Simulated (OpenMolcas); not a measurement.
## Run report: Cu³⁺, multiconfigurational calculation

- system: Cu³⁺, among 2 point charges of −1 e at 2.04 Å, linear (D∞h), whose field is part of the energies.
- method: state-averaged CASSCF, active space 8 electrons in the shell 3d, basis ANO-RCC-VDZP, DKH2 scalar Hamiltonian, spin-orbit coupling by RASSI with atomic mean-field integrals (OpenMolcas)

## Summary

- outcome: converged
- energy of the lowest spin-free term: −1652.47310 hartree
- energy of the lowest spin-orbit level: −1652.47956 hartree
- largest spread among components of a term: 0.0 cm⁻¹
- hardware: 1 thread of Intel Xeon @ 2.50GHz (Skylake/Cascade Lake), 64 GiB of memory available, shared host
- wall time: 6 s

## Remarks

Without dynamic correlation the splittings between terms come out too large, often by 20 to 50 %. Limits: point charges lack covalency, field too small at true ligand charges.

## Input
```
&GATEWAY
Coord
1

Cu 0.0 0.0 0.0
Basis=ANO-RCC-VDZP
Group=XYZ
NoMove
AngMom=0.0 0.0 0.0
AMFI
XField
1 Angstrom 0
0.000000 0.000000 2.040000 -1.000000
&SEWARD
&RASSCF
FileOrb=start.orb
Symmetry=1
Spin=3
nActEl=8 0 0
Inactive=3 6
Ras2=5 0
CIRoot=10 10 1
SDav=10
CIMx=300
Iter=120 100
PrWF=0.3
OrbListing=Nothing
MaxOrb=0
>>> COPY $Project.JobIph JOB001
&RASSCF
FileOrb=start.orb
Symmetry=1
Spin=1
nActEl=8 0 0
Inactive=3 6
Ras2=5 0
CIRoot=15 15 1
SDav=15
CIMx=300
Iter=120 100
PrWF=0.3
OrbListing=Nothing
MaxOrb=0
>>> COPY $Project.JobIph JOB002
&RASSI
NrOfJobIphs=2 10 15
1 2 3 4 5 6 7 8 9 10
1 2 3 4 5 6 7 8 9 10 11 12 13 14 15
IphNames
JOB001
JOB002
EJob
SpinOrbit
DIPRint=1.0
SOCoupling=1000.0
Subsets=2
Property=9
'ANGMOM' 1 'ANGMOM' 2 'ANGMOM' 3 'MLTPL  1' 1 'MLTPL  1' 2 'MLTPL  1' 3
'AMFI' 1 'AMFI' 2 'AMFI' 3
SOProperty=3
'ANGMOM' 1 'ANGMOM' 2 'ANGMOM' 3
```

The file start.orb holds starting orbitals from an earlier step. A driver script formed the levels outside the program, from RASSI's spin-orbit matrix and the active-space energies, averaged over the components of each term or state.

Launched with:
```bash
OMP_NUM_THREADS=1 MOLCAS_MEM=1689 MOLCAS_PROJECT=a pymolcas a.inp > a.log  # once for each step of the input, in one work folder
```

## Log (extracts)
```
--- SEWARD ---
Basis set label: CU.ANO-RCC...5S4P2D1F.

      Electronic valence basis set:
      ------------------
      Associated Effective Charge  29.000000 au
      Associated Actual Charge     29.000000 au
      Nuclear Model: Point charge

      Shell  nPrim  nBasis  Cartesian Spherical Contaminant
         s      21       5        X
         p      15       4        X
         d      10       2                 X
         f       6       1                 X
                  Relativistic Douglas-Kroll-Hess integrals:
                    - DKH order of Hamiltonian: 2
                    - DKH order of Properties : 0
                  Atomic mean-field integrals
--- RASSCF ---
Wave function specifications:
      -----------------------------

      Number of closed shell electrons          18
      Number of electrons in active shells       8
      Max number of holes in RAS1 space          0
      Max nr of electrons in RAS3 space          0
      Number of inactive orbitals                9
      Number of active orbitals                  5
      Number of secondary orbitals              20
      Spin quantum number                      1.0
      State symmetry                             1
Orbital specifications:
      -----------------------

      Symmetry species                           1   2
                                                ag  au
      Frozen orbitals                            0   0
      Inactive orbitals                          3   6
      Active orbitals                            5   0
      RAS1 orbitals                              0   0
      RAS2 orbitals                              5   0
      RAS3 orbitals                              0   0
      Secondary orbitals                         7  13
      Deleted orbitals                           0   0
      Number of basis functions                 15  19
      Number of CSFs                            10
      Number of root(s) required                10
      Iter CI   SX   CI       RASSCF       Energy    max ROT     max BLB   max BLB  Level Ln srch  Step   QN
          iter iter root      energy       change     param      element    value   shift minimum  type update
 Nr of preliminary CI iterations:   1
      Total energies have been shifted. Add                -1000.00 au
        1   1    7    0  -652.02110869    0.00E+00  -1.50E-01*   6  13 1  7.77E-01*  0.00   0.00    SX    NO
        2   1    7    0  -652.33063446   -3.10E-01* -8.07E-02    4  10 2  4.87E-01*  0.00   0.00    SX    NO
        3   1    6    0  -652.37665218   -4.60E-02*  6.52E-02    6  12 2 -2.87E-01*  0.00   0.00    SX    NO
        4   1    6    0  -652.40351308   -2.69E-02* -5.09E-02    4  10 2  2.31E-01*  0.00   0.00    SX    NO
        5   1    6    0  -652.41475757   -1.12E-02* -2.07E-02    6  12 2 -1.83E-01*  0.00   0.55    LS   YES
        6   1    6    0  -652.43863673   -2.39E-02* -2.56E-03    5  12 1  1.67E-02*  0.00   1.11    QN   YES
        7   1    5    0  -652.43886406   -2.27E-04*  6.60E-05    5  11 2  1.15E-03*  0.00   0.97    QN   YES
        8   1    4    0  -652.43886449   -4.34E-07*  1.11E-05    5  11 2  9.65E-05   0.00   1.05    QN   YES
        9   1    3    0  -652.43886449   -3.82E-09   1.85E-06    7  14 1  4.95E-06   0.00   1.08    QN   YES
      Convergence after  9 iterations
       10   1    3    0  -652.43886449   -3.64E-11   1.85E-06    6  12 2 -5.35E-07   0.00   1.08    QN   YES
      Natural orbitals and occupation numbers for root  1
      sym 1:   2.000000   1.755232   1.244768   1.244768   1.755232
      Natural orbitals and occupation numbers for root  2
      sym 1:   1.244768   1.244768   2.000000   1.755232   1.755232
      Natural orbitals and occupation numbers for root  3
      sym 1:   2.000000   1.128261   1.871739   1.128261   1.871739
::    RASSCF root number  1 Total energy:  -1652.47310206
::    RASSCF root number  2 Total energy:  -1652.47310206
::    RASSCF root number  3 Total energy:  -1652.47281931
::    RASSCF root number  4 Total energy:  -1652.47074222
::    RASSCF root number  5 Total energy:  -1652.47074222
::    RASSCF root number  6 Total energy:  -1652.46287589
::    RASSCF root number  7 Total energy:  -1652.46287589
::    RASSCF root number  8 Total energy:  -1652.37464433
::    RASSCF root number  9 Total energy:  -1652.37464433
::    RASSCF root number 10 Total energy:  -1652.35309661
--- RASSCF ---
Wave function specifications:
      -----------------------------

      Number of closed shell electrons          18
      Number of electrons in active shells       8
      Max number of holes in RAS1 space          0
      Max nr of electrons in RAS3 space          0
      Number of inactive orbitals                9
      Number of active orbitals                  5
      Number of secondary orbitals              20
      Spin quantum number                      0.0
      State symmetry                             1
Orbital specifications:
      -----------------------

      Symmetry species                           1   2
                                                ag  au
      Frozen orbitals                            0   0
      Inactive orbitals                          3   6
      Active orbitals                            5   0
      RAS1 orbitals                              0   0
      RAS2 orbitals                              5   0
      RAS3 orbitals                              0   0
      Secondary orbitals                         7  13
      Deleted orbitals                           0   0
      Number of basis functions                 15  19
      Number of CSFs                            15
      Number of root(s) required                15
      Iter CI   SX   CI       RASSCF       Energy    max ROT     max BLB   max BLB  Level Ln srch  Step   QN
          iter iter root      energy       change     param      element    value   shift minimum  type update
 Nr of preliminary CI iterations:   1
      Total energies have been shifted. Add                -1000.00 au
        1   1    5    0  -652.34212533    0.00E+00   3.23E-03    8  15 1 -1.24E-02*  0.00   0.00    SX    NO
        2   1    6    0  -652.34220369   -7.84E-05* -2.08E-03    6  12 2 -1.10E-02*  0.00   0.00    SX    NO
        3   1    6    0  -652.34222316   -1.95E-05* -1.85E-03    6  12 2  7.71E-03*  0.00   0.00    SX    NO
        4   1    6    0  -652.34223608   -1.29E-05*  1.55E-03    6  12 2 -6.74E-03*  0.00   0.00    SX    NO
        5   1    6    0  -652.34224535   -9.28E-06*  7.05E-04    6  12 2  5.65E-03*  0.00   0.54    LS   YES
        6   1    3    0  -652.34226820   -2.29E-05* -3.07E-06    8  15 1 -1.93E-05   0.00   1.00    QN   YES
        7   1    3    0  -652.34226820   -4.10E-10   5.47E-07    6  12 2 -2.68E-06   0.00   1.06    QN   YES
      Convergence after  7 iterations
        8   1    3    0  -652.34226820   -4.32E-12   5.47E-07    6  12 2 -3.41E-07   0.00   1.06    QN   YES
      Natural orbitals and occupation numbers for root  1
      sym 1:   1.492763   1.507237   2.000000   1.507237   1.492763
      Natural orbitals and occupation numbers for root  2
      sym 1:   1.492763   1.507237   1.492763   1.507237   2.000000
      Natural orbitals and occupation numbers for root  3
      sym 1:   0.901859   1.952476   1.596594   1.952476   1.596594
::    RASSCF root number  1 Total energy:  -1652.39145126
::    RASSCF root number  2 Total energy:  -1652.39145126
::    RASSCF root number  3 Total energy:  -1652.38548196
::    RASSCF root number  4 Total energy:  -1652.38455698
::    RASSCF root number  5 Total energy:  -1652.38455698
::    RASSCF root number  6 Total energy:  -1652.35182398
::    RASSCF root number  7 Total energy:  -1652.35038354
::    RASSCF root number  8 Total energy:  -1652.35038354
::    RASSCF root number  9 Total energy:  -1652.34461367
::    RASSCF root number 10 Total energy:  -1652.34461367
::    RASSCF root number 11 Total energy:  -1652.33363706
::    RASSCF root number 12 Total energy:  -1652.33363706
::    RASSCF root number 13 Total energy:  -1652.31959840
::    RASSCF root number 14 Total energy:  -1652.31959840
::    RASSCF root number 15 Total energy:  -1652.14823530
--- RASSI ---
SPIN-FREE ENERGIES:
  (Shifted by EMIN (a.u.) =      -1652.4731020623)

 SF State       Relative EMIN(au)   Rel lowest level(eV)    D:o, cm**(-1)      L_eff

     1             0.0000000000        0.0000000000              0.0000         3.0
     2             0.0000000000        0.0000000000              0.0000         3.0
     3             0.0002827524        0.0076940847             62.0570         3.0
     4             0.0023598430        0.0642145997            517.9257         3.0
     5             0.0023598430        0.0642145997            517.9257         3.0
     6             0.0102261682        0.2782682126           2244.3845         3.0
     7             0.0102261682        0.2782682126           2244.3845         3.0
    11             0.0816508066        2.2218316355          17920.2807         2.0
    12             0.0816508066        2.2218316355          17920.2807         2.0
    13             0.0876201044        2.3842645041          19230.3901         2.2
    14             0.0885450782        2.4094343218          19433.3984         2.1
    15             0.0885450782        2.4094343218          19433.3984         2.1
     8             0.0984577286        2.6791712808          21608.9737         1.0
     9             0.0984577286        2.6791712808          21608.9737         1.0
    10             0.1200054530        3.2655147319          26338.1525         1.0
    16             0.1212780865        3.3001448543          26617.4633         3.9
    17             0.1227185227        3.3393411198          26933.6025         3.9
    18             0.1227185227        3.3393411198          26933.6025         3.9
    19             0.1284883928        3.4963472845          28199.9426         4.0
    20             0.1284883928        3.4963472845          28199.9426         4.0
    21             0.1394650012        3.7950360141          30609.0297         4.0
    22             0.1394650012        3.7950360141          30609.0297         4.0
    23             0.1535036616        4.1770474251          33690.1595         4.0
    24             0.1535036616        4.1770474251          33690.1595         4.0
    25             0.3248667581        8.8400748324          71300.0120         0.0
     Dipole printing threshold changed to   1.00000000E+00
Eigenvalues of complex Hamiltonian:
   -----------------------------------
  (Shifted by EMIN (a.u.) =      -1652.4731020623)

 SO State       Relative EMIN(au)   Rel lowest level(eV)    D:o, cm**(-1)     J-value

     1            -0.0064605028        0.0000000000              0.0000         4.0
     2            -0.0062911982        0.0046070121             37.1581         3.9
     3            -0.0062911982        0.0046070121             37.1581         3.9
     4            -0.0055413862        0.0250104359            201.7228         3.5
     5            -0.0055413862        0.0250104359            201.7228         3.5
     6            -0.0031211855        0.0908674509            732.8954         2.8
     7            -0.0031211855        0.0908674509            732.8954         2.8
     8             0.0021407723        0.2340526183           1887.7617         3.0
     9             0.0031183343        0.2606534340           2102.3117         2.8
    10             0.0031183343        0.2606534340           2102.3117         2.8
    11             0.0036545077        0.2752434552           2219.9882         1.6
    12             0.0036545077        0.2752434552           2219.9882         1.6
    13             0.0045322534        0.2991281347           2412.6311         2.3
    14             0.0045322534        0.2991281347           2412.6311         2.3
    15             0.0081672107        0.3980403622           3210.4120         2.0
    16             0.0094077175        0.4317962705           3482.6718         1.8
    17             0.0094077175        0.4317962705           3482.6718         1.8
    18             0.0112953809        0.4831622074           3896.9660         1.4
    19             0.0112953809        0.4831622074           3896.9660         1.4
    20             0.0170389587        0.6394529225           5157.5356         1.2
    21             0.0170389587        0.6394529225           5157.5356         1.2
    22             0.0801472354        2.3567166154          19008.2014         1.0
    23             0.0801472354        2.3567166154          19008.2014         1.0
    24             0.0864281021        2.5276277055          20386.6923         2.2
    25             0.0865296084        2.5303898310          20408.9704         1.9
    26             0.0865296084        2.5303898310          20408.9704         1.9
    27             0.0985316153        2.8569810781          23043.1064         1.0
    28             0.0985316153        2.8569810781          23043.1064         1.0
    29             0.1003082514        2.9053258086          23433.0330         1.5
    30             0.1003082514        2.9053258086          23433.0330         1.5
    31             0.1005973573        2.9131927795          23496.4844         1.0
    32             0.1009753515        2.9234785272          23579.4445         1.3
    33             0.1195661593        3.4293601774          27659.6552         2.6
    34             0.1202583624        3.4481959847          27811.5762         1.7
    35             0.1202583624        3.4481959847          27811.5762         1.7
    36             0.1227292686        3.5154327677          28353.8774         3.1
    37             0.1233187030        3.5314720947          28483.2433         3.6
    38             0.1233187030        3.5314720947          28483.2433         3.6
    39             0.1286421592        3.6763307166          29651.6069         3.5
    40             0.1286421592        3.6763307166          29651.6069         3.5
    41             0.1395964160        3.9744112308          32055.7884         2.9
Weights of the five most important spin-orbit-free states for each spin-orbit state.

 SO State  Total energy (au)           Spin-free states, spin, and weights
 -------------------------------------------------------------------------------------------------------
    1        -0.006461       3 1.0  0.5564    2 1.0  0.2211    1 1.0  0.2211   16 0.0  0.0009   13 0.0  0.0004
    2        -0.006291       2 1.0  0.3996    3 1.0  0.3720    1 1.0  0.1478    5 1.0  0.0397    4 1.0  0.0397
    3        -0.006291       1 1.0  0.3996    3 1.0  0.3720    2 1.0  0.1478    4 1.0  0.0397    5 1.0  0.0397
    4        -0.005541       2 1.0  0.3393    1 1.0  0.3393    5 1.0  0.1677    4 1.0  0.1430    6 1.0  0.0048
    5        -0.005541       1 1.0  0.3393    2 1.0  0.3393    4 1.0  0.1677    5 1.0  0.1430    7 1.0  0.0048
    6        -0.003121       5 1.0  0.4614    4 1.0  0.4614    7 1.0  0.0383    6 1.0  0.0380   21 0.0  0.0004
    7        -0.003121       5 1.0  0.4614    4 1.0  0.4614    6 1.0  0.0383    7 1.0  0.0380   22 0.0  0.0004
    8         0.002141       2 1.0  0.5000    1 1.0  0.5000    8 1.0  0.0000    9 1.0  0.0000    3 1.0  0.0000
    9         0.003118       3 1.0  0.5472    5 1.0  0.1442    4 1.0  0.1442    2 1.0  0.0890    1 1.0  0.0753
   10         0.003118       3 1.0  0.5472    5 1.0  0.1442    4 1.0  0.1442    1 1.0  0.0890    2 1.0  0.0753
   11         0.003655       7 1.0  0.4996    6 1.0  0.4996   24 0.0  0.0004   23 0.0  0.0004   19 0.0  0.0000
   12         0.003655       7 1.0  0.4996    6 1.0  0.4996   23 0.0  0.0004   24 0.0  0.0004   19 0.0  0.0000
```

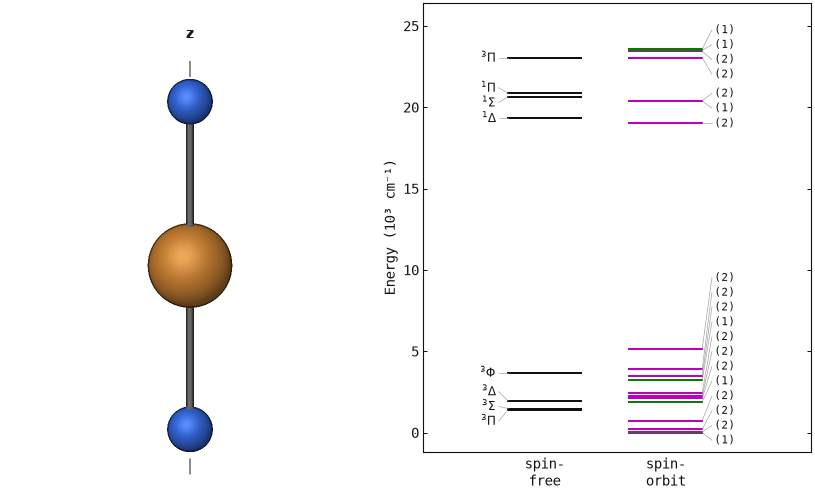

**Figure 1.** Cu³⁺ (3d⁸) among 2 point charges of −1 e at 2.04 Å, arranged as: linear (D∞h), with its levels. Labels give the representation in O, Td, D4 or D3 as the site allows (double group for half-integer spin) where it could be assigned and, in brackets, the degeneracy; spin-free states, where drawn, share the zero of the spin-orbit levels. The ground level is non-degenerate, 100 % from states of spin multiplicity 3. The next level lies at 37 cm⁻¹. The lowest spin-free state is ³Π, from the free-ion F term; of the same spin there follow at 62 cm⁻¹ (³Σ), 518 cm⁻¹ (³Δ) and 2,240 cm⁻¹ (³Φ) above it.
